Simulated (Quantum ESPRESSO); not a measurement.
# Tuning a hybrid functional on CaO (Lime)

Aim: the gap of CaO (Lime) for a series of mixing parameters, and the slope.

Calculated with Quantum ESPRESSO 7.5; DFT PBE, scalar-relativistic, plane waves, PseudoDojo norm-conserving pseudopotentials, table sr-pbe-0.4.1-standard, in the first sound run; inputs show where later runs differ.

### 1. The starting structure

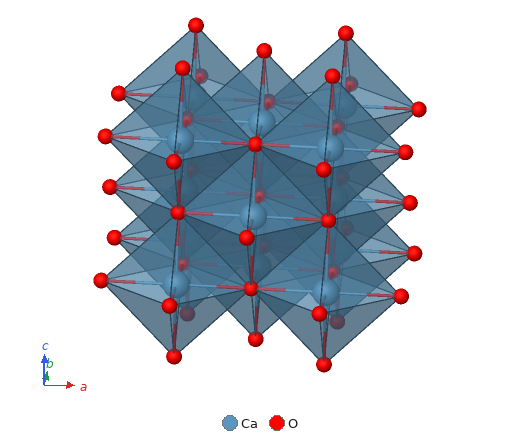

The cell as given, slightly off an axis (calcium blue, oxygen red). This picture shows the conventional cell, with its axes. Some periodic images of atoms are drawn too.

### 2. Ground state

The semilocal ground state, on a finer mesh, as the point of departure.

Input file scf.in:

```
&CONTROL
  calculation = 'scf'
  prefix      = 'x'
  outdir      = './tmp'
  pseudo_dir  = './pseudo'
  tprnfor     = .true.
  tstress     = .true.
/
&SYSTEM
  ibrav       = 0
  nat         = 2
  ntyp        = 2
  ecutwfc     = 84.0
  occupations = 'fixed'
  nbnd        = 10
/
&ELECTRONS
  conv_thr         = 1.0d-12
  mixing_beta      = 0.7
  electron_maxstep = 100
/
ATOMIC_SPECIES
 Ca     40.0780  Ca.upf
 O      15.9990  O.upf
CELL_PARAMETERS angstrom
     0.000000000    2.406500000    2.406500000
     2.406500000    0.000000000    2.406500000
     2.406500000    2.406500000    0.000000000
ATOMIC_POSITIONS crystal
 Ca     0.000000000   0.000000000   0.000000000
 O      0.500000000   0.500000000   0.500000000
K_POINTS automatic
 8 8 8 0 0 0
```

Started as:

```sh
$ OMP_NUM_THREADS=1 mpirun -n 4 pw.x -nk 4 -in scf.in > scf.out
```

The program printed:

```text
Program PWSCF v.7.5

     This program is part of the open-source Quantum ESPRESSO suite
     for quantum simulation of materials; please cite
         "P. Giannozzi et al., J. Phys.:Condens. Matter 21 395502 (2009);
         "P. Giannozzi et al., J. Phys.:Condens. Matter 29 465901 (2017);
         "P. Giannozzi et al., J. Chem. Phys. 152 154105 (2020);
     in publications or presentations arising from this work. More details at

     Message from routine setup:
     using ibrav=0 with symmetry is DISCOURAGED, use correct ibrav instead

     G-vector sticks info
     --------------------
     sticks:   dense  smooth     PW     G-vecs:    dense   smooth      PW
     Sum         955     955    295                19603    19603    3215

     Using Slab Decomposition

     bravais-lattice index     =            0
     lattice parameter (alat)  =       6.4313  a.u.
     unit-cell volume          =     188.0980 (a.u.)^3
     number of atoms/cell      =            2
     number of atomic types    =            2
     number of electrons       =        16.00
     number of Kohn-Sham states=           10
     kinetic-energy cutoff     =      84.0000  Ry
     charge density cutoff     =     336.0000  Ry
     scf convergence threshold =      1.0E-12
     mixing beta               =       0.7000
     number of iterations used =            8  plain     mixing
     Exchange-correlation= PBE
                           (   1   4   3   4   0   0   0)

     celldm(1)=   6.431314  celldm(2)=   0.000000  celldm(3)=   0.000000
     celldm(4)=   0.000000  celldm(5)=   0.000000  celldm(6)=   0.000000

     crystal axes: (cart. coord. in units of alat)
               a(1) = (   0.000000   0.707107   0.707107 )
               a(2) = (   0.707107   0.000000   0.707107 )
               a(3) = (   0.707107   0.707107   0.000000 )

     reciprocal axes: (cart. coord. in units 2 pi/alat)
               b(1) = ( -0.707107  0.707107  0.707107 )
               b(2) = (  0.707107 -0.707107  0.707107 )
               b(3) = (  0.707107  0.707107 -0.707107 )

     PseudoPot. # 1 for Ca read from file:
     ./pseudo/Ca.upf
     Pseudo is Norm-conserving + core correction, Zval = 10.0
     Using radial grid of 1766 points,  6 beta functions with:
                l(1) =   0
                l(2) =   0
                l(3) =   1
                l(4) =   1
                l(5) =   2
                l(6) =   2

     PseudoPot. # 2 for O  read from file:
     ./pseudo/O.upf
     Pseudo is Norm-conserving + core correction, Zval =  6.0
     Using radial grid of  936 points,  5 beta functions with:
                l(1) =   0
                l(2) =   0
                l(3) =   1
                l(4) =   1
                l(5) =   2

     atomic species   valence    mass     pseudopotential
     Ca               10.00    40.07800     Ca( 1.00)
     O                 6.00    15.99900     O ( 1.00)

     48 Sym. Ops., with inversion, found

   Cartesian axes

     site n.     atom                  positions (alat units)
         1        Ca     tau(   1) = (   0.0000000   0.0000000   0.0000000  )
         2        O      tau(   2) = (   0.7071068   0.7071068   0.7071068  )

     number of k points=    29
                       cart. coord. in units 2pi/alat
        k(    1) = (   0.0000000   0.0000000   0.0000000), wk =   0.0039062
        k(    2) = (   0.0883883   0.0883883  -0.0883883), wk =   0.0312500
        k(    3) = (   0.1767767   0.1767767  -0.1767767), wk =   0.0312500
        k(    4) = (   0.2651650   0.2651650  -0.2651650), wk =   0.0312500
        k(    5) = (  -0.3535534  -0.3535534   0.3535534), wk =   0.0156250
        k(    6) = (   0.1767767   0.0000000   0.0000000), wk =   0.0234375
        k(    7) = (   0.2651650   0.0883883  -0.0883883), wk =   0.0937500
        k(    8) = (   0.3535534   0.1767767  -0.1767767), wk =   0.0937500
        k(    9) = (  -0.2651650  -0.4419417   0.4419417), wk =   0.0937500
        k(   10) = (  -0.1767767  -0.3535534   0.3535534), wk =   0.0937500
        k(   11) = (  -0.0883883  -0.2651650   0.2651650), wk =   0.0937500
        k(   12) = (   0.0000000  -0.1767767   0.1767767), wk =   0.0468750
        k(   13) = (   0.3535534   0.0000000   0.0000000), wk =   0.0234375
        k(   14) = (   0.4419417   0.0883883  -0.0883883), wk =   0.0937500
        k(   15) = (  -0.1767767  -0.5303301   0.5303301), wk =   0.0937500
        k(   16) = (  -0.0883883  -0.4419417   0.4419417), wk =   0.0937500
[...]
k(   22) = (   0.3535534   0.1767767   0.0000000), wk =   0.0937500
        k(   23) = (  -0.2651650  -0.4419417   0.6187184), wk =   0.1875000
        k(   24) = (  -0.1767767  -0.3535534   0.5303301), wk =   0.0937500
        k(   25) = (  -0.1767767  -0.5303301   0.7071068), wk =   0.0937500
        k(   26) = (  -0.0883883  -0.4419417   0.6187184), wk =   0.1875000
        k(   27) = (   0.0000000  -0.3535534   0.5303301), wk =   0.0937500
        k(   28) = (  -0.7071068   0.1767767  -0.0000000), wk =   0.0468750
        k(   29) = (  -0.7071068   0.3535534   0.0000000), wk =   0.0234375

     Dense  grid:    19603 G-vectors     FFT dimensions: (  40,  40,  40)

     Initial potential from superposition of free atoms

     starting charge      15.9951, renormalised to      16.0000
     Starting wfcs are    9 randomized atomic wfcs +    1 random wfcs

     per-process dynamical memory:    19.2 Mb

     Self-consistent Calculation

     iteration #  1     ecut=    84.00 Ry     beta= 0.70
     Davidson diagonalization with overlap
     ethr =  1.00E-02,  avg # of iterations =  6.8

     total energy              =    -110.48067460 Ry
     estimated scf accuracy    <       0.53838200 Ry

     iteration #  2     ecut=    84.00 Ry     beta= 0.70
     Davidson diagonalization with overlap
     ethr =  3.36E-03,  avg # of iterations =  4.5

     total energy              =    -110.47278444 Ry
     estimated scf accuracy    <       1.57511878 Ry

     iteration #  3     ecut=    84.00 Ry     beta= 0.70
     Davidson diagonalization with overlap
     ethr =  3.36E-03,  avg # of iterations =  3.8

     total energy              =    -110.77125561 Ry
     estimated scf accuracy    <       0.00587447 Ry

     iteration #  4     ecut=    84.00 Ry     beta= 0.70
     Davidson diagonalization with overlap
     ethr =  3.67E-05,  avg # of iterations =  5.2

     total energy              =    -110.77400619 Ry
     estimated scf accuracy    <       0.00206754 Ry

     iteration #  5     ecut=    84.00 Ry     beta= 0.70
     Davidson diagonalization with overlap
     ethr =  1.29E-05,  avg # of iterations =  3.4

     total energy              =    -110.77444317 Ry
     estimated scf accuracy    <       0.00000435 Ry

     iteration #  6     ecut=    84.00 Ry     beta= 0.70
     Davidson diagonalization with overlap
     ethr =  2.72E-08,  avg # of iterations =  5.7

     total energy              =    -110.77445987 Ry
     estimated scf accuracy    <       0.00000379 Ry

     iteration #  7     ecut=    84.00 Ry     beta= 0.70
     Davidson diagonalization with overlap
     ethr =  2.37E-08,  avg # of iterations =  2.1

     total energy              =    -110.77445983 Ry
     estimated scf accuracy    <       0.00000058 Ry

     iteration #  8     ecut=    84.00 Ry     beta= 0.70
     Davidson diagonalization with overlap
     ethr =  3.60E-09,  avg # of iterations =  4.2

     total energy              =    -110.77446014 Ry
     estimated scf accuracy    <       0.00000036 Ry

     iteration #  9     ecut=    84.00 Ry     beta= 0.70
     Davidson diagonalization with overlap
     ethr =  2.23E-09,  avg # of iterations =  1.1

     total energy              =    -110.77446011 Ry
     estimated scf accuracy    <       0.00000010 Ry

     iteration # 10     ecut=    84.00 Ry     beta= 0.70
     Davidson diagonalization with overlap
     ethr =  6.13E-10,  avg # of iterations =  2.9

     total energy              =    -110.77446014 Ry
     estimated scf accuracy    <          1.2E-10 Ry

     iteration # 11     ecut=    84.00 Ry     beta= 0.70
     Davidson diagonalization with overlap
     ethr =  7.67E-13,  avg # of iterations =  7.5

     total energy              =    -110.77446014 Ry
     estimated scf accuracy    <          7.9E-09 Ry

     iteration # 12     ecut=    84.00 Ry     beta= 0.70
     Davidson diagonalization with overlap
     ethr =  7.67E-13,  avg # of iterations =  5.6

     total energy              =    -110.77446014 Ry
     estimated scf accuracy    <          5.6E-10 Ry

     iteration # 13     ecut=    84.00 Ry     beta= 0.70
     Davidson diagonalization with overlap
     ethr =  7.67E-13,  avg # of iterations =  3.9

     End of self-consistent calculation

          k = 0.0000 0.0000 0.0000 (  2445 PWs)   bands (ev):

   -29.9285 -10.6889 -10.6889 -10.6889  -7.7172   7.7453   7.7453   7.7453
    12.4602  13.9727

          k = 0.0884 0.0884-0.0884 (  2463 PWs)   bands (ev):

   -29.9140 -10.8909 -10.6968 -10.6968  -7.5050   7.2183   7.5393   7.5393
    13.1384  13.9323

          k = 0.1768 0.1768-0.1768 (  2451 PWs)   bands (ev):

   -29.8788 -11.2995 -10.7155 -10.7155  -7.0699   6.2304   7.0974   7.0974
    13.9975  14.5875

          k = 0.2652 0.2652-0.2652 (  2455 PWs)   bands (ev):

   -29.8433 -11.6408 -10.7341 -10.7341  -6.6988   5.4352   6.7127   6.7127
    14.4446  15.8128

          k =-0.3536-0.3536 0.3536 (  2452 PWs)   bands (ev):

   -29.8284 -11.7691 -10.7418 -10.7418  -6.5570   5.1382   6.5661   6.5661
    14.7770  16.2337

          k = 0.1768 0.0000 0.0000 (  2461 PWs)   bands (ev):

   -29.9092 -10.8952 -10.7216 -10.7216  -7.4679   6.9256   7.6275   7.6275
    13.2042  14.5339

          k = 0.2652 0.0884-0.0884 (  2459 PWs)   bands (ev):

   -29.8811 -11.1788 -10.7525 -10.7386  -7.1841   6.2950   7.2724   7.3746
    13.2605  14.1749

          k = 0.3536 0.1768-0.1768 (  2445 PWs)   bands (ev):

   -29.8458 -11.4995 -10.7712 -10.7677  -6.8666   5.7276   6.7844   6.9779
    13.6443  15.2666

          k =-0.2652-0.4419 0.4419 (  2446 PWs)   bands (ev):

   -29.8241 -11.6780 -10.8043 -10.7671  -6.6789   5.3872   6.5780   6.6781
    14.4260  15.3008

          k =-0.1768-0.3536 0.3536 (  2435 PWs)   bands (ev):

   -29.8290 -11.6448 -10.8244 -10.7425  -6.6979   5.4282   6.6127   6.7177
    14.5127  15.2664

          k =-0.0884-0.2652 0.2652 (  2455 PWs)   bands (ev):

   -29.8575 -11.4183 -10.8100 -10.7117  -6.9213   5.8741   6.8080   7.0984
    13.9357  14.9561

          k = 0.0000-0.1768 0.1768 (  2449 PWs)   bands (ev):

   -29.8927 -11.1060 -10.7576 -10.6927  -7.2557   6.5831   7.1827   7.4757
    13.7566  13.8872

          k = 0.3536 0.0000 0.0000 (  2429 PWs)   bands (ev):

   -29.8631 -11.1884 -10.8004 -10.8004  -7.2026   6.0853   7.4491   7.4491
    12.4629  14.3491

          k = 0.4419 0.0884-0.0884 (  2446 PWs)   bands (ev):

   -29.8352 -11.3328 -10.8504 -10.8314  -7.1238   5.9856   7.1304   7.2621
    12.4061  15.1836

          k =-0.1768-0.5303 0.5303 (  2437 PWs)   bands (ev):

   -29.8137 -11.4511 -10.9398 -10.8276  -6.9881   5.9723   6.6756   6.9561
    13.0963  15.5788

          k =-0.0884-0.4419 0.4419 (  2437 PWs)   bands (ev):

   -29.8113 -11.4886 -11.0041 -10.7913  -6.8674   5.8026   6.6571   6.7178
    14.1866  14.9199

          k = 0.0000-0.3536 0.3536 (  2437 PWs)   bands (ev):

[...]
k = 0.5303-0.0000 0.0000 (  2438 PWs)   bands (ev):

[...]
k =-0.0884-0.6187 0.6187 (  2440 PWs)   bands (ev):

[...]
k = 0.0000-0.5303 0.5303 (  2430 PWs)   bands (ev):

[...]
k =-0.7071 0.0000 0.0000 (  2450 PWs)   bands (ev):

[...]
k = 0.3536 0.1768 0.0000 (  2456 PWs)   bands (ev):

   -29.8531 -11.3375 -10.8442 -10.7507  -7.0253   5.9500   6.9805   7.2359
    13.1273  14.8391

          k =-0.2652-0.4419 0.6187 (  2441 PWs)   bands (ev):

   -29.8249 -11.4875 -10.9076 -10.7869  -6.8834   5.7689   6.6936   6.9138
    13.6228  15.2202

          k =-0.1768-0.3536 0.5303 (  2448 PWs)   bands (ev):

   -29.8132 -11.5483 -10.9224 -10.8115  -6.8288   5.7173   6.6315   6.7068
    14.4813  14.5642

          k =-0.1768-0.5303 0.7071 (  2435 PWs)   bands (ev):

   -29.8142 -11.3384 -10.9306 -10.8830  -7.1470   6.1305   6.9469   7.1141
    12.4734  15.5591

          k =-0.0884-0.4419 0.6187 (  2440 PWs)   bands (ev):

   -29.8024 -11.3108 -11.0498 -10.9078  -7.0769   6.2706   6.6451   6.8791
    13.2615  15.1005

          k = 0.0000-0.3536 0.5303 (  2450 PWs)   bands (ev):

   -29.8069 -11.3758 -11.0536 -10.8527  -6.9664   6.0250   6.7178   6.7349
    14.1880  14.3969

          k =-0.7071 0.1768-0.0000 (  2434 PWs)   bands (ev):

   -29.7983 -11.2247 -11.0100 -10.9662  -7.2924   6.4936   6.9043   7.0888
    12.2315  15.9974

          k =-0.7071 0.3536 0.0000 (  2468 PWs)   bands (ev):

   -29.7978 -11.1007 -11.0965 -11.0965  -7.1084   6.4788   6.6927   6.6927
    14.0540  14.0540

     highest occupied, lowest unoccupied level (ev):     7.7453   11.4074

!    total energy              =    -110.77446014 Ry
     estimated scf accuracy    <          9.3E-14 Ry

     The total energy is the sum of the following terms:
     one-electron contribution =     -25.34051235 Ry
     hartree contribution      =      20.74126030 Ry
     xc contribution           =     -23.24081532 Ry
     ewald contribution        =     -82.93439277 Ry

     convergence has been achieved in  13 iterations

     Forces acting on atoms (cartesian axes, Ry/au):

     atom    1 type  1   force =    -0.00000000   -0.00000000    0.00000000
     atom    2 type  2   force =     0.00000000    0.00000000   -0.00000000

     Total force =     0.000000     Total SCF correction =     0.000000

     Computing stress (Cartesian axis) and pressure

          total   stress  (Ry/bohr**3)                   (kbar)     P=        8.88
   0.00006035  -0.00000000   0.00000000            8.88       -0.00        0.00
  -0.00000000   0.00006035   0.00000000           -0.00        8.88        0.00
   0.00000000   0.00000000   0.00006035            0.00        0.00        8.88

     Writing all to output data dir ./tmp/x.save/ :
     XML data file, charge density, pseudopotentials, collected wavefunctions

   JOB DONE.
```

Run time: 5.6 s. Hardware: 4 MPI ranks of Arm Neoverse V2, shared host; peak memory 0.08 GiB.

This step gave:

```yaml
free_energy: -1507.1633 eV
energy_per_atom: -753.5817 eV
volume_per_atom: 13.94 Å³
pressure: 0.8880 GPa
gap_on_the_ground_state_mesh: 3.662 eV
```

At this level the gap is 3.66 eV on the k-mesh of the self-consistent run, which can miss the band edges.

[end of part 1 of 3]

[Launcher and loader lines and one remark on files are left out of these logs.]

[Logs are printed without paths, hosts, clocks, repeated set-up lines and the standing remarks that a program may print on its own settings, such as how far it seeks lower states.]

[Hosts, paths, dates, database ids (printed as entryN), source tags and the programs' standing remarks are cut or masked in the printed files.]
